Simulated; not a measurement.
**C4H14GeN2: single-point calculation**

The run: single-point calculation of C4H14GeN2, multiplicity 9. Method and program: UKS RPBE-d3bjatm/aug-cc-pVDZ.

Some settings of this run were made unusual or wrong on purpose. The geometry comes from this level: r2SCAN-D4/def2-SVP. Figures and captions count atoms from 1; the log counts them from 0 in places.

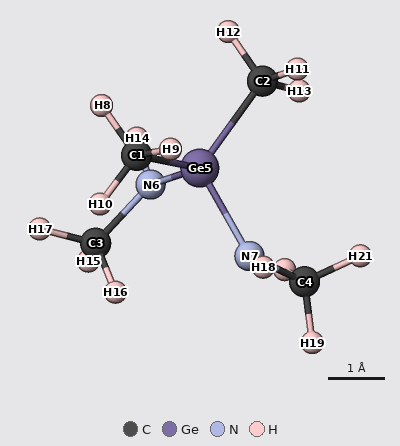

Fig. 1: The structure (ball-and-stick view, seen at a tilt; atoms are numbered from 1 in the order of the input). Sticks mark near contacts.

### Input file
```yaml
crystal:
  periodic: [false, false, false]
  atoms:
    - {symbol: C, position_ang: [0.489973, -0.054402, 2.268999]}
    - {symbol: C, position_ang: [2.281387, -0.045577, -0.433569]}
    - {symbol: C, position_ang: [-1.689877, 1.813337, -0.064886]}
    - {symbol: C, position_ang: [-0.810020, -1.722514, -1.589792]}
    - {symbol: Ge, position_ang: [0.475194, -0.017619, 0.314326]}
    - {symbol: N, position_ang: [-0.342063, 1.440517, -0.446332]}
    - {symbol: N, position_ang: [-0.614624, -1.407645, -0.188391]}
    - {symbol: H, position_ang: [1.070758, 0.790091, 2.670381]}
    - {symbol: H, position_ang: [0.943669, -0.987158, 2.640761]}
    - {symbol: H, position_ang: [-0.536839, 0.010824, 2.660262]}
    - {symbol: H, position_ang: [2.833616, -0.931865, -0.085552]}
    - {symbol: H, position_ang: [2.846631, 0.849580, -0.128137]}
    - {symbol: H, position_ang: [2.239612, -0.069981, -1.533272]}
    - {symbol: H, position_ang: [0.262894, 2.239999, -0.617406]}
    - {symbol: H, position_ang: [-2.180332, 2.408769, -0.856370]}
    - {symbol: H, position_ang: [-2.290220, 0.897913, 0.064679]}
    - {symbol: H, position_ang: [-1.765961, 2.394722, 0.879168]}
    - {symbol: H, position_ang: [-0.573236, -2.231557, 0.406510]}
    - {symbol: H, position_ang: [-1.757321, -2.268996, -1.749469]}
    - {symbol: H, position_ang: [-0.883532, -0.781898, -2.159897]}
    - {symbol: H, position_ang: [0.000270, -2.326538, -2.052024]}
basis:
  gaussian: {orbitals: aug-cc-pVDZ}
magnetization: {spin_polarized: true, initial_magnetization: 8}
hamiltonian: {xc: {name: RPBE}, dispersion: d3bjatm}
scf: {lower_state_search: off}
output: {forces: true}
```

Machine: 4 threads of AMD EPYC, 23 GiB of memory available, shared host.

Launch command:
```bash
dft run in.yaml --threads 4 --pin off --events-out ev --progress --plain --max-ram 4787MiB
```

### The program's output
```
Functional definition: RPBE
  name "RPBE"
  cite "Hammer, Hansen & Nørskov, Phys. Rev. B 59, 7413 (1999) doi:10.1103/PhysRevB.59.7413"
  cite "Perdew, Burke & Ernzerhof, Phys. Rev. Lett. 77, 3865 (1996) doi:10.1103/PhysRevLett.77.3865"
  parameter kappa = 0.804
  parameter beta = 0.06672455060314922
  exchange = rpbe_x(kappa = kappa, mu = beta*pi^2/3)
  correlation = pbe_c(beta = beta)
these checks for a lower state are left out or cut short: stability, starts, cluster_reference, orbital_swaps, neighbouring_geometries, increment
2753 factors; their error is unknown
mean field evaluation 1: about -63817.8696 eV, gradient 7.2e1 eV
mean field evaluation 2: about -63749.0000 eV, gradient 1.3e2 eV
mean field evaluation 4: about -63839.2692 eV, gradient 2.9e1 eV
mean field evaluation 8: about -63846.5182 eV, gradient 4.1e0 eV
mean field evaluation 16: about -63846.7050 eV, gradient 1.1e-1 eV
mean field -63846.63014722 eV, -2346.3203811101 hartree, gradient 4.3e-6 eV, S^2 20.008488; 0 other end points of the search recorded, 0 dependent functions left out
the calculation of the forces begins
reference -63846.63021168 eV, -2346.3203834788 hartree; 46, 38 occupied and 254, 262 virtual orbitals, 2753 factors
Total energy: -63848.99203105 eV, -2346.4071787401 hartree
Atom 0 at     0.489973    -0.054402     2.268999 Å, force     0.910433    -0.646676     4.822729 eV/Å
Atom 1 at     2.281387    -0.045577    -0.433569 Å, force     4.821658     0.441884    -1.021575 eV/Å
Atom 2 at    -1.689877     1.813337    -0.064886 Å, force     0.042048    -0.892441    -1.155357 eV/Å
Atom 3 at    -0.810020    -1.722514    -1.589792 Å, force    -1.000491     0.928434     0.522049 eV/Å
Atom 4 at     0.475194    -0.017619     0.314326 Å, force     2.083855    -0.084845     1.381561 eV/Å
Atom 5 at    -0.342063     1.440517    -0.446332 Å, force    -3.395334     5.248658    -1.086871 eV/Å
Atom 6 at    -0.614624    -1.407645    -0.188391 Å, force    -2.580970    -5.026846    -2.871991 eV/Å
Atom 7 at     1.070758     0.790091     2.670381 Å, force     0.361225     0.820031    -0.694534 eV/Å
Atom 8 at     0.943669    -0.987158     2.640761 Å, force     0.181072    -0.727898    -0.420152 eV/Å
Atom 9 at    -0.536839     0.010824     2.660262 Å, force    -1.183847     0.114090    -0.418839 eV/Å
Atom 10 at     2.833616    -0.931865    -0.085552 Å, force    -0.541580    -0.814974     0.574844 eV/Å
Atom 11 at     2.846631     0.849580    -0.128137 Å, force    -0.278699     0.733534     0.355767 eV/Å
Atom 12 at     2.239612    -0.069981    -1.533272 Å, force    -0.850250    -0.036649    -0.929967 eV/Å
Atom 13 at     0.262894     2.239999    -0.617406 Å, force     1.107035     1.708404    -1.018927 eV/Å
Atom 14 at    -2.180332     2.408769    -0.856370 Å, force     0.034451     0.342453    -0.492738 eV/Å
Atom 15 at    -2.290220     0.897913     0.064679 Å, force    -0.318905    -0.479728     0.407772 eV/Å
Atom 16 at    -1.765961     2.394722     0.879168 Å, force     0.493192     0.165770     0.762789 eV/Å
Atom 17 at    -0.573236    -2.231557     0.406510 Å, force    -0.585456    -1.731788     1.357651 eV/Å
Atom 18 at    -1.757321    -2.268996    -1.749469 Å, force    -0.455344    -0.329541     0.213564 eV/Å
Atom 19 at    -0.883532    -0.781898    -2.159897 Å, force     0.271581     0.479671    -0.436093 eV/Å
Atom 20 at     0.000270    -2.326538    -2.052024 Å, force     0.884327    -0.211543     0.148318 eV/Å
Dipole moment:    -0.500830     0.015607    -0.330171 e Å
Checks for a lower state left out: stability, starts, cluster_reference, orbital_swaps, neighbouring_geometries, increment
```

### What the run reported

- outcome: converged
- total energy: −63848.9920 eV
- mean-field energy: −63846.6302 eV
- dispersion energy: −2.3618 eV
- ⟨S²⟩: 20.008
- largest force (length of the vector): 6.345 eV/Å
- dipole moment: 2.88 D
- wall time: 28 s (CPU time 1.8 min)
- peak memory: 1.9 GiB

### Diagnosis

The input was spoiled on purpose: spin. The program still converged, but the numbers can't be taken as results for the intended system.
